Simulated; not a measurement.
# How the atoms of LuCuS₂ vibrate

LuCuS₂, trigonal, space group P3m1 (No. 156), with a = 3.799 Å and c = 5.989 Å. The arrows show how the atoms move in three of the vibrations at the zone centre; half a period later all arrows turn round. Modes computed with PBEsol by linear response, at the computed lattice constants.

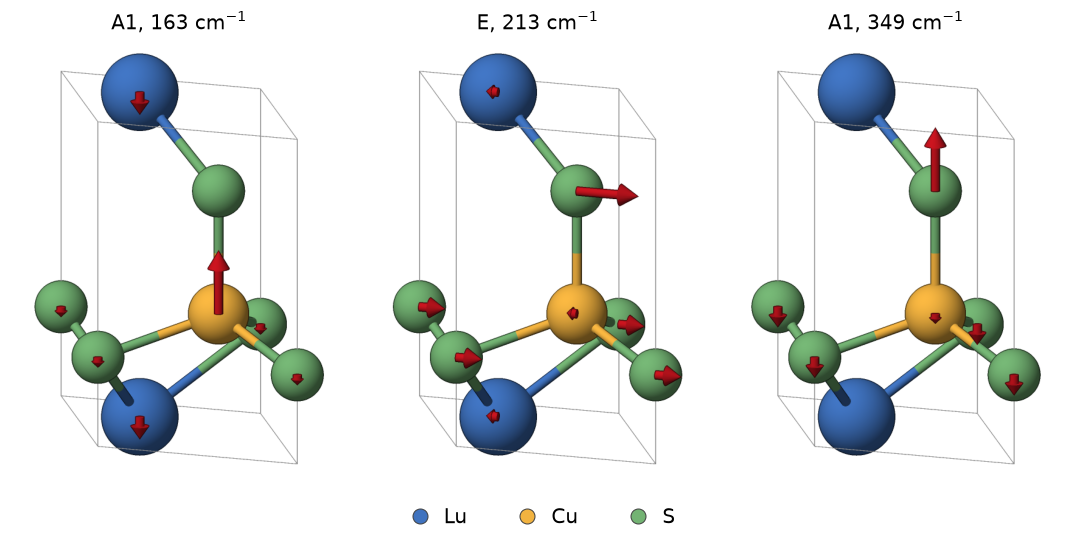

The A1 mode at 163 cm⁻¹: Cu has 73 % of the kinetic energy. The E mode at 213 cm⁻¹ is twofold, so the motion can also point elsewhere; in it S has 81 % of the kinetic energy. It absorbs infrared light. The A1 mode at 349 cm⁻¹: S has 94 % of the kinetic energy. For polar vibrations these are the transverse frequencies; the longitudinal partner, which the crystal's own electric field lifts, lies higher.

Whether LuCuS₂ takes this structure at room conditions isn't tested here.

Cost of the run (DFPT phonons, PBEsol, LuCuS2, 4 atoms, k-mesh 9×9×6, cutoff 420 eV): 1.9 min of wall time on 2 threads of AMD EPYC 9R45 (Zen 5), shared host.
